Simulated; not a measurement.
**V_Al in Al2O3 (R-3c), charge −3**

Wanted: the geometry of V_Al at charge −3 in Al2O3 (R-3c), and the states that it brings. We take a cell of 80 host atoms with 1 Al taken out.

Program: an electronic-structure code. Level of theory: plane-wave PAW DFT, PBEsol; relaxation and single points of a defect supercell at fixed charge in a uniform background. Results are calculated unless marked as measured.

**1. Starting point**

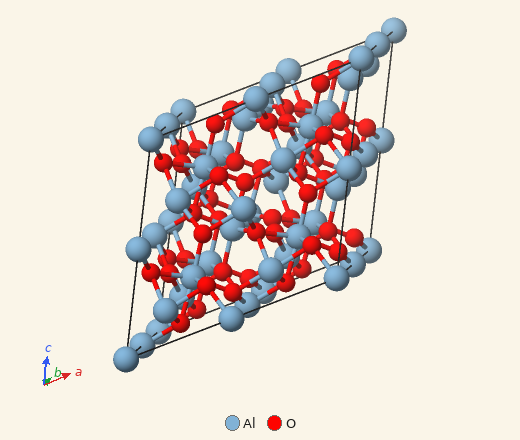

Start, viewed slightly off an axis; aluminium light blue, oxygen red. Bonds to atoms that aren't drawn are left out. Some periodic images of atoms are drawn too.

The cell holds 79 atoms: 31 Al and 48 O. Cell: a = 10.278 Å, b = 10.278 Å, c = 10.278 Å, α = 55.3°, β = 55.3°, γ = 55.3°. It derives from Al2O3 (space group R-3c). Nearest the centre at fractional (0.426, 0.426, 0.426): O19 at 1.86 Å, O48 at 1.86 Å, O25 at 1.86 Å, O46 at 1.97 Å, O17 at 1.97 Å, O24 at 1.97 Å, Al1 at 2.66 Å, Al62 at 2.80 Å. The cell carries charge −3.

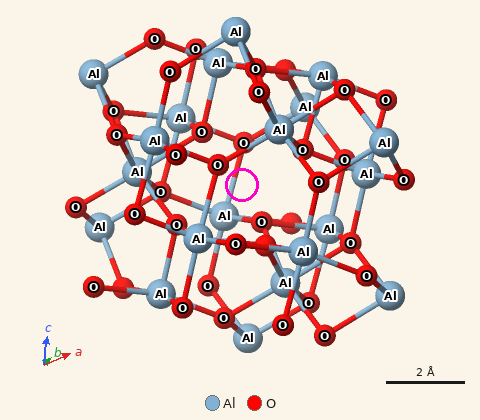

The atoms within 5 Å of the centre. A ring marks the centre wherever it is empty.

Structure file:

```xyz
79
Lattice="4.7733 2.7559 8.6752 -4.7733 2.7559 8.6752 0.0000 -5.5117 8.6752" Properties=species:S:1:pos:R:3 pbc="T T T"
Al    0.0000    0.0000    8.4317
Al    0.0000    0.0000    1.9253
Al    0.0000    0.0000    4.5811
O     0.9268   -1.3779    5.4220
O     1.6567    0.1137    7.5908
O    -1.6567   -0.1137    5.4220
O     0.7299    1.4916    5.4220
O    -0.7299   -1.4916    7.5908
O    -0.9268    1.3779    7.5908
Al    0.0000   -2.7559   12.7694
Al    0.0000   -2.7559   15.4252
Al    0.0000   -2.7559    6.2629
Al    0.0000   -2.7559    8.9188
O     0.9268   -4.1338    9.7597
O     1.6567   -2.6422   11.9285
O    -1.6567   -2.8696    9.7597
O     0.7299   -1.2642    9.7597
O    -0.7299   -4.2475   11.9285
O    -0.9268   -1.3779   11.9285
Al   -2.3867    1.3779   12.7694
Al   -2.3867    1.3779   15.4252
Al   -2.3867    1.3779    6.2629
Al   -2.3867    1.3779    8.9188
O    -1.4598    0.0000    9.7597
O    -0.7299    1.4916   11.9285
O    -4.0434    1.2642    9.7597
O    -1.6567    2.8696    9.7597
O    -3.1166   -0.1137   11.9285
O    -3.3135    2.7559   11.9285
Al   -2.3867   -1.3779   17.1070
Al   -2.3867   -1.3779   19.7628
Al   -2.3867   -1.3779   10.6005
Al   -2.3867   -1.3779   13.2564
O    -1.4598   -2.7559   14.0973
O    -0.7299   -1.2642   16.2661
O    -4.0434   -1.4916   14.0973
O    -1.6567    0.1137   14.0973
O    -3.1166   -2.8696   16.2661
O    -3.3135    0.0000   16.2661
Al    2.3867    1.3779   12.7694
Al    2.3867    1.3779   15.4252
Al    2.3867    1.3779    6.2629
Al    2.3867    1.3779    8.9188
O     3.3135    0.0000    9.7597
O     4.0434    1.4916   11.9285
O     0.7299    1.2642    9.7597
O     3.1166    2.8696    9.7597
O     1.6567   -0.1137   11.9285
O     1.4598    2.7559   11.9285
Al    2.3867   -1.3779   17.1070
Al    2.3867   -1.3779   19.7628
Al    2.3867   -1.3779   10.6005
Al    2.3867   -1.3779   13.2564
O     3.3135   -2.7559   14.0973
O     4.0434   -1.2642   16.2661
O     0.7299   -1.4916   14.0973
O     3.1166    0.1137   14.0973
O     1.6567   -2.8696   16.2661
O     1.4598    0.0000   16.2661
Al    0.0000    2.7559   17.1070
Al    0.0000    2.7559   19.7628
Al    0.0000    2.7559   10.6005
Al    0.0000    2.7559   13.2564
O     0.9268    1.3779   14.0973
O     1.6567    2.8696   16.2661
O    -1.6567    2.6422   14.0973
O     0.7299    4.2475   14.0973
O    -0.7299    1.2642   16.2661
O    -0.9268    4.1338   16.2661
Al    0.0000    0.0000   21.4446
Al    0.0000    0.0000   24.1004
Al    0.0000    0.0000   14.9382
Al    0.0000    0.0000   17.5940
O     0.9268   -1.3779   18.4349
O     1.6567    0.1137   20.6037
O    -1.6567   -0.1137   18.4349
O     0.7299    1.4916   18.4349
O    -0.7299   -1.4916   20.6037
O    -0.9268    1.3779   20.6037
```

Screening for the image-charge correction: ε∞ = (3.29, 3.29, 3.26), ε0 = (9.66, 9.66, 11.75), from a response run on this crystal (DFPT, PBEsol) at that run's own cell.

The cell's shortest repeat is 9.5 Å.

**2. Geometry, PBEsol**

Each atom starts 0.05 Å or so off its site in a random direction: a symmetric start keeps its symmetry, and would miss off-centre moves and Jahn–Teller distortions. Forces are taken at one point at (¼, ¼, ¼). The cell holds 3 electrons more than the neutral one, with a uniform background that keeps it neutral on the whole.

qm3.relax/input.yaml

```yaml
crystal:
  lattice:
    - [2.38665266, 1.37793456, 4.33762254]
    - [-2.38665266, 1.37793456, 4.33762254]
    - [0.0, -2.75586912, 4.33762254]
  atoms:
    - { symbol: Al, position: [0.6479532, 0.6479532, 0.6479532] }
    - { symbol: Al, position: [0.8520468, 0.8520468, 0.8520468] }
    - { symbol: Al, position: [0.1479532, 0.1479532, 0.1479532] }
    - { symbol: Al, position: [0.3520468, 0.3520468, 0.3520468] }
    - { symbol: O, position: [0.44416831, 0.05583169, 0.75] }
    - { symbol: O, position: [0.94416831, 0.25, 0.55583169] }
    - { symbol: O, position: [0.05583169, 0.75, 0.44416831] }
    - { symbol: O, position: [0.75, 0.44416831, 0.05583169] }
    - { symbol: O, position: [0.25, 0.55583169, 0.94416831] }
    - { symbol: O, position: [0.55583169, 0.94416831, 0.25] }
  supercell: [2, 2, 2]
  defects: [{ vacancy: 1 }]
total_charge: -3
basis:
  ecutwfc: 420
  xc_grid: 2
hamiltonian:
  xc: pbesol
  pseudopotentials: { kind: paw, paw: { folder: soft_1 }, xc_functional: pbe }
kpoints:
  mp_grid: { grid: [1, 1, 1], shift: [0.25, 0.25, 0.25] }
scf:
  occupations: { method: fixed }
  max_iter: 100
output:
  forces: true
  charged_corrections: { epsilon: [3.29, 3.29, 3.26], static_epsilon: [9.66, 9.66, 11.75] }
relax:
  f_tol: 0.02
  max_steps: 80
  random_displacement: { amplitude: 0.05, seed: 9086 }
checkpoint:
  write: "../qm3.relax.run"
  compress: false
  write_wavefunctions: true
  write_every: 100000
```

On the command line:

```sh
> dft run input.yaml --threads 4 --pin off --max-ram 7536MiB --backend cpu --events-out ev --progress --plain --runs-dir out
```

Numbers of over 12 decimals in the logs are rounded to 6 here.

The log of the run:

```text
[... repeated set-up lines and file paths are left out, and long positions are rounded to six places ...]
Engine: dft, x86_64-unknown-linux-gnu
Pseudopotentials: kind: paw
Pseudopotential: Al, paw, valence charge 3, recommended cutoff 420 eV (normal), soft_1/Al.paw
Pseudopotential: O, paw, valence charge 6, recommended cutoff 420 eV (normal), soft_1/O.paw
Functional definition: PBEsol
  exchange = pbesol_x
  correlation = pbesol_c
Crystal: 79 atoms, lattice volume = 684.717 Å³
Basis set: ecut = 420 eV, 13355 PW (Γ), exchange–correlation on 144×144×144 points (8 copies of the dense FFT grid, shifted against one another)
Bands: 271, of which v1, the nominal top of the filled ones, is band 192 counted from 1 (191 counted from 0)
Symmetry: 1 space group operations
k-points: 1
Non-local potential: Al, projectors of the file, l = 0: 2, l = 1: 2, l = 2: 1
Non-local potential: O, projectors of the file, l = 0: 2, l = 1: 2, l = 2: 1
PAW form: soft (Blöchl's): semilocal exchange-correlation on the pseudo side does not see the compensation charge
PAW frozen core: Al, regenerated for the run's functional, and the local potential with it (the file was generated under x = pbe(κ = 0.804, μ = 0.219515), c = pbe(β = 0.066725))
PAW frozen core: O, regenerated for the run's functional, and the local potential with it (the file was generated under x = pbe(κ = 0.804, μ = 0.219515), c = pbe(β = 0.066725))
PAW one-centre angular grid: Al, 110 points (default); XC on 64 Gauss nodes
PAW one-centre angular grid: O, 110 points (default); XC on 64 Gauss nodes
Initial density: superposition of atomic densities (chi_scale 0.1, normalization cell, long waves kept (reshape's long-wave potential 0.22 eV rms))
Initial wavefunctions: pseudopotential atomic-orbital guess
Functional: x = pbesol(κ = 0.804, μ = 0.123457), c = pbesol(β = 0.046)
SCF iter   1: F=—  HF=-43284.692738 eV  |F-HF|=—  |Δ(HF+E_count)|=         —  Δρ=1.02e-1  dr2=7.20e1  ethr=3.10e-3  ⟨swp⟩=5.0  Hψ=817  notcnv=0  defer=77
preconditioner: auto → Resta (q_TF=auto, 2.478 Å⁻¹)  ε∞=3.4  [insulator: Δε(μ)=5.382 eV  Ē_g=18.107 eV  n_scr=174 (ndim 8)  ℏωp=27.8 eV  f_vac=0.000  ε∞_Penn≈3.4]
SCF iter   2: F=—  HF=-43266.776547 eV  |F-HF|=—  |Δ(HF+E_count)|=    1.79e1  Δρ=4.06e-2  dr2=5.95e0  ethr=3.10e-3  ⟨swp⟩=3.0  Hψ=476  notcnv=0  defer=77
SCF iter   3: F=—  HF=-43265.517776 eV  |F-HF|=—  |Δ(HF+E_count)|=    1.26e0  Δρ=1.90e-2  dr2=1.59e0  ethr=1.55e-3  ⟨swp⟩=2.0  Hψ=281  notcnv=0  defer=77
SCF iter   4: F=—  HF=-43265.241439 eV  |F-HF|=—  |Δ(HF+E_count)|=   2.76e-1  Δρ=3.79e-3  dr2=7.16e-2  ethr=4.15e-4  ⟨swp⟩=2.0  Hψ=345  notcnv=0  defer=77
SCF iter   5: F=—  HF=-43265.230421 eV  |F-HF|=—  |Δ(HF+E_count)|=   1.10e-2  Δρ=1.16e-3  dr2=6.01e-3  ethr=1.86e-5  ⟨swp⟩=3.0  Hψ=439  notcnv=0  defer=77
SCF iter   6: F=—  HF=-43265.233030 eV  |F-HF|=—  |Δ(HF+E_count)|=   2.61e-3  Δρ=2.77e-4  dr2=4.32e-4  ethr=1.56e-6  ⟨swp⟩=2.0  Hψ=348  notcnv=0  defer=77
SCF iter   7: F=—  HF=-43265.233198 eV  |F-HF|=—  |Δ(HF+E_count)|=   1.67e-4  Δρ=1.62e-4  dr2=1.32e-4  ethr=1.12e-7  ⟨swp⟩=3.0  Hψ=385  notcnv=0  defer=77
SCF iter   8: F=-43265.233179 eV  HF=-43265.233179 eV  |F-HF|=1.77e-7  |Δ(HF+E_count)|=   1.89e-5  Δρ=3.44e-5  dr2=8.20e-6  ethr=2.60e-9  ⟨swp⟩=3.0  Hψ=1006  notcnv=0
SCF 1 converged in 8 iterations: F = -43265.233179 eV  dr2 = 8.20e-6
  greatest PAW one-centre occupation: 0.860 electrons in one spin orbital (limit 2), on the O atom at site 18 (counted from 0), in its partial waves of l = 0
relax step   1: F+E_penalty+E_count = -43265.23317857 eV  Δ(F+E_penalty+E_count) = +0.000e0 eV  max|allowed force component| = 4.493e0 eV/Å  Δτ_max = 0.0000 Å  (8 SCF iters, dr2 threshold 1.00e-5 eV, accepted)
[... the SCF cycles and remarks between the steps are left out from here to the last step ...]
relax step   2: F+E_penalty+E_count = -43268.99207337 eV  Δ(F+E_penalty+E_count) = -3.759e0 eV  max|allowed force component| = 3.035e0 eV/Å  Δτ_max = 0.1441 Å  (6 SCF iters, dr2 threshold 1.00e-4 eV, accepted)
relax step   3: F+E_penalty+E_count = -43270.66225879 eV  Δ(F+E_penalty+E_count) = -1.670e0 eV  max|allowed force component| = 4.223e-1 eV/Å  Δτ_max = 0.1707 Å  (6 SCF iters, dr2 threshold 1.00e-4 eV, accepted)
relax step   4: F+E_penalty+E_count = -43270.73606778 eV  Δ(F+E_penalty+E_count) = -7.381e-2 eV  max|allowed force component| = 2.164e-2 eV/Å  Δτ_max = 0.0212 Å  (5 SCF iters, dr2 threshold 1.11e-5 eV, accepted)
SCF iter   1: F=—  HF=-43270.735863 eV  |F-HF|=—  |Δ(HF+E_count)|=         —  Δρ=1.27e-4  dr2=1.02e-4  ethr=3.94e-7  ⟨swp⟩=4.0  Hψ=529  notcnv=0  defer=77
SCF iter   2: F=—  HF=-43270.735835 eV  |F-HF|=—  |Δ(HF+E_count)|=   2.83e-5  Δρ=6.23e-5  dr2=2.53e-5  ethr=2.66e-8  ⟨swp⟩=3.0  Hψ=436  notcnv=0  defer=77
SCF iter   3: F=—  HF=-43270.736306 eV  |F-HF|=—  |Δ(HF+E_count)|=   4.71e-4  Δρ=2.70e-5  dr2=3.62e-6  ethr=6.58e-9  ⟨swp⟩=2.0  Hψ=346  notcnv=0  defer=73
SCF iter   4: F=—  HF=-43270.736305 eV  |F-HF|=—  |Δ(HF+E_count)|=   7.93e-7  Δρ=5.45e-6  dr2=1.66e-7  ethr=9.42e-10  ⟨swp⟩=2.0  Hψ=358  notcnv=0  defer=73
SCF iter   5: F=-43270.736305 eV  HF=-43270.736305 eV  |F-HF|=1.15e-8  |Δ(HF+E_count)|=   2.14e-9  Δρ=1.96e-6  dr2=1.85e-8  ethr=2.60e-11  ⟨swp⟩=4.0  Hψ=771  notcnv=0
SCF 5 converged in 5 iterations: F = -43270.736305 eV  dr2 = 1.85e-8
relax step   5: F+E_penalty+E_count = -43270.73630485 eV  Δ(F+E_penalty+E_count) = -2.371e-4 eV  max|allowed force component| = 2.030e-3 eV/Å  Δτ_max = 0.0017 Å  (5 SCF iters, accepted)
NSCF: frozen V_eff on 1 k-points
the band table was solved once a step of the walk had ended and its energy, with any forces and stress, was formed, with the checks that follow a solve (1408 applications of the Hamiltonian). They found nothing against the state; [...]
SCF converged after 5 iterations
Free energy (F): -43270.736305 eV
Harris-Foulkes:  -43270.736305 eV  (|F-HF|=1.15e-8)
Internal energy: -43270.736305 eV  (E = F + TS)
E sigma→0 (E₀):  -43270.736305 eV
Fermi energy:    8.061052 eV
--- Per-component energies (eV) ---
  E_band       = 373.057891
  E_kinetic    = 9111.866361
  E_local      = -15948.303590  (includes V_loc(G=0)·N_el)
  E_nonlocal   = 2830.152539
  E_hartree    = 6014.159184
  E_xc         = -4668.544651
  E_vxc        = -5418.236252  (∫ρ·V_xc dr)
  E_paw        = -21729.631403  (= ΣΔE_a)
  E_vpaw       = -2230.784816  (= ΣTr[D̂ρ^β])
  E_aug_tail   = 0.038132  (compensation charges beyond the density's cutoff)
  E_ewald      = -18882.760008
  E_core_change = 2.287131  (= ΣΔE_core)
  E_smearing   = -0.000000  (= −TS)
  E_closure    = -0.000000  (closes the sum)
  E_deformation_potential = -54.584165  (in the stress; not in F)
  Σ components = -43270.736305   (vs F -43270.736305, Δ=0.00e0)
--- Forces (eV/Å), atoms counted from 1 ---
  atom   1  Al     0.00022672    -0.00015282     0.00051374
  atom   2  Al     0.00004281     0.00004056    -0.00083199
  [... 14 atoms left out ...]
  atom  17  O     -0.00110954     0.00030567     0.00074804
  [... 1 atom left out ...]
  atom  19  O      0.00031338     0.00129879    -0.00037796
  [... 4 atoms left out ...]
  atom  24  O      0.00069669     0.00091962     0.00037867
  atom  25  O      0.00012844    -0.00064141    -0.00183132
  [... 6 atoms left out ...]
  atom  32  Al    -0.00116941    -0.00125891     0.00029391
  [... 13 atoms left out ...]
  atom  46  O      0.00026711    -0.00162662     0.00020955
  [... 1 atom left out ...]
  atom  48  O     -0.00067131    -0.00048074    -0.00103548
  [... 3 atoms left out ...]
  atom  52  Al     0.00171728     0.00017374     0.00014982
  [... 9 atoms left out ...]
  atom  62  Al    -0.00074880     0.00203009    -0.00022566
  [... 17 atoms left out ...]
  max |Σ_I F_I| component: 1.55e-5 eV/Å
--- Charged-cell corrections in eV (Makov–Payne, q = -3.000 e, ε = [9.660, 9.660, 11.750]) ---
  F (periodic)     = -43270.736305  (uncorrected; the corrections below are reported, never added to it)
  E_corr1          = +2.059197  (monopole, q²α_M/2ε̄L, of the cell on which ε is isotropic)
  F Makov-Payne    = -43268.677108  (F + E_corr1; no measured alignment; for a localised charge, not one spread in a band: unchecked)
  no potential alignment in this run, which stands beside a crystal: run the host's input off dft write-host-input, and read the two finished runs by dft place-levels (neither reads a slab, a wire or a sheet, whose cell leaves a vacuum)
--- Band table (eV) ---
  k-point 0: bands = ["-11.8911", "-11.3515", "-10.9718", "-10.9548", [... 263 left out ...] "20.2947", "20.3075", "20.3625", "20.4030"]
--- Relaxed structure (5 steps of the walk, 5 accepted, 0 SCFs on fresh bases) ---
  F+E_penalty+E_count = -43270.73630485 eV   max|allowed force component| = 2.030e-3 eV/Å
  atoms:
    - { symbol: Al, position: [0.332695, 0.331503, 0.332291] }
    - { symbol: Al, position: [0.074758, 0.073565, 0.074359] }
    [... 14 atoms left out ...]
    - { symbol: O, position: [0.369598, 0.207996, 0.533729] }
    [... 1 atom left out ...]
    - { symbol: O, position: [0.264696, 0.476824, 0.639583] }
    [... 4 atoms left out ...]
    - { symbol: O, position: [0.209195, 0.532939, 0.369192] }
    - { symbol: O, position: [0.478034, 0.638779, 0.264310] }
    [... 6 atoms left out ...]
    - { symbol: Al, position: [0.096689, 0.563413, 0.564922] }
    [... 13 atoms left out ...]
    - { symbol: O, position: [0.534135, 0.368405, 0.208785] }
    [... 1 atom left out ...]
    - { symbol: O, position: [0.639978, 0.263516, 0.477618] }
    [... 3 atoms left out ...]
    - { symbol: Al, position: [0.565323, 0.095498, 0.564210] }
    [... 9 atoms left out ...]
    - { symbol: Al, position: [0.564612, 0.564129, 0.096297] }
    [... 17 atoms left out ...]
```

Run time: 42 s. Hardware: 4 threads of Intel Xeon Platinum 8259CL at 2.50GHz (Skylake/Cascade Lake), shared host; peak memory 1.4 GiB.

The steps of the relaxation:

```
step  energy less that of the first step (eV)  largest force component (eV/Å)
   1                                   0.0000                          4.4934
   2                                  -3.7589                          3.0346
   3                                  -5.4291                          0.4223
   4                                  -5.5029                          0.0216
   5                                  -5.5031                          0.0020
```

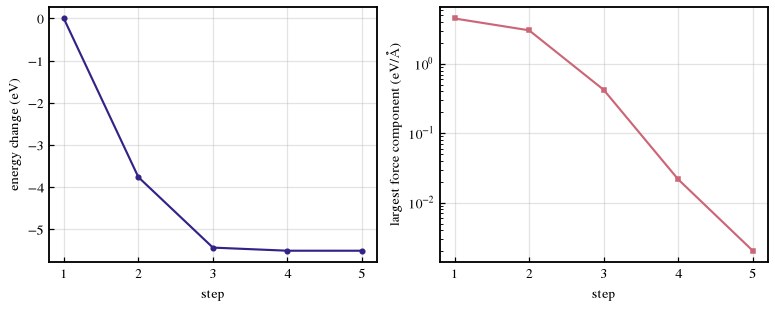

Energy and largest force along the relaxation.

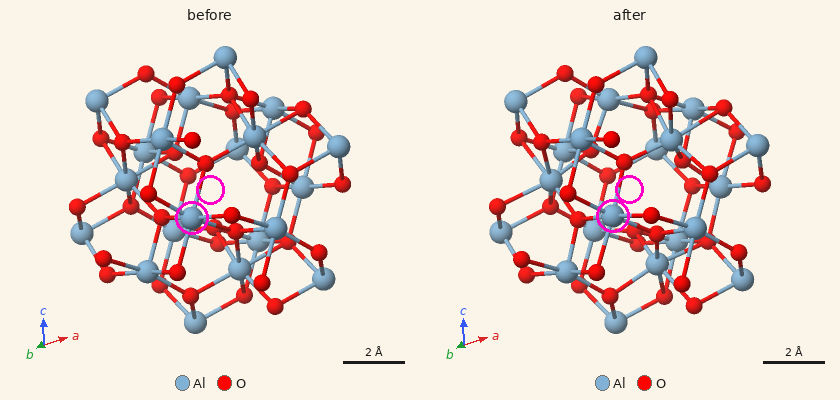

Before and after: the atoms that start within 5 Å of the centre. Al1, which moves most, is ringed if it is among them. A ring with no atom in it marks the empty centre.

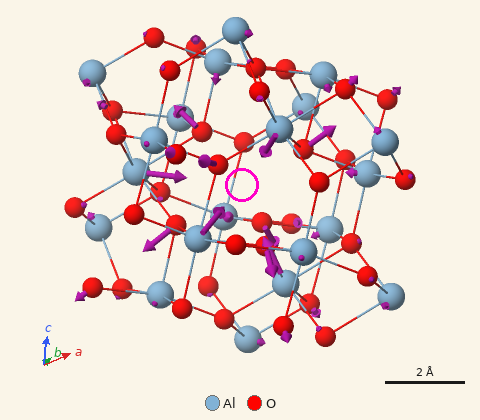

Displacements in the relaxation from the typed sites near the centre, exaggerated, the mean shift taken out; the longest in the cell stands for 0.21 Å. A ring marks the centre wherever it is empty.

The atoms that moved most (Å, from the sites as typed, ahead of the random displacement, the mean shift of all atoms taken out):

```
atom      dx      dy      dz  length
 Al1   0.000   0.000   0.214   0.214
Al62  -0.003  -0.175   0.028   0.177
Al52  -0.150   0.090   0.028   0.177
Al32   0.153   0.084   0.028   0.177
 O46   0.055   0.073  -0.118   0.149
 O17   0.036  -0.085  -0.118   0.149
 O24  -0.091   0.011  -0.118   0.149
 O19  -0.091  -0.103   0.054   0.148
```

The largest force component ends at 0.0020 eV/Å, within the tolerance of 0.02 eV/Å. The energy fell by 5.50 eV, counted from the randomly displaced start.

Neighbours of the ideal centre at the end:

```
atom  distance (Å)
 O25         2.004
 O19         2.005
 O48         2.012
 O24         2.117
 O46         2.122
 O17         2.124
 Al1         2.443
Al32         2.617
Al62         2.621
Al52         2.627
```

[end of part 1 of 2]

[Logs are printed without paths, hosts, clocks, repeated set-up lines and the standing remarks that a program may print on its own settings, such as how far it seeks lower states.]

[Hosts, paths, dates, database ids (printed as entryN), source tags and the programs' standing remarks are cut or masked in the printed files.]

[A defect's name tells the site on which it was built; relaxed atoms can leave that site.]

[For some hosts the program warned that the k-mesh of the response run may be too coarse for force constants and the static dielectric constant; such warnings are not shown here.]
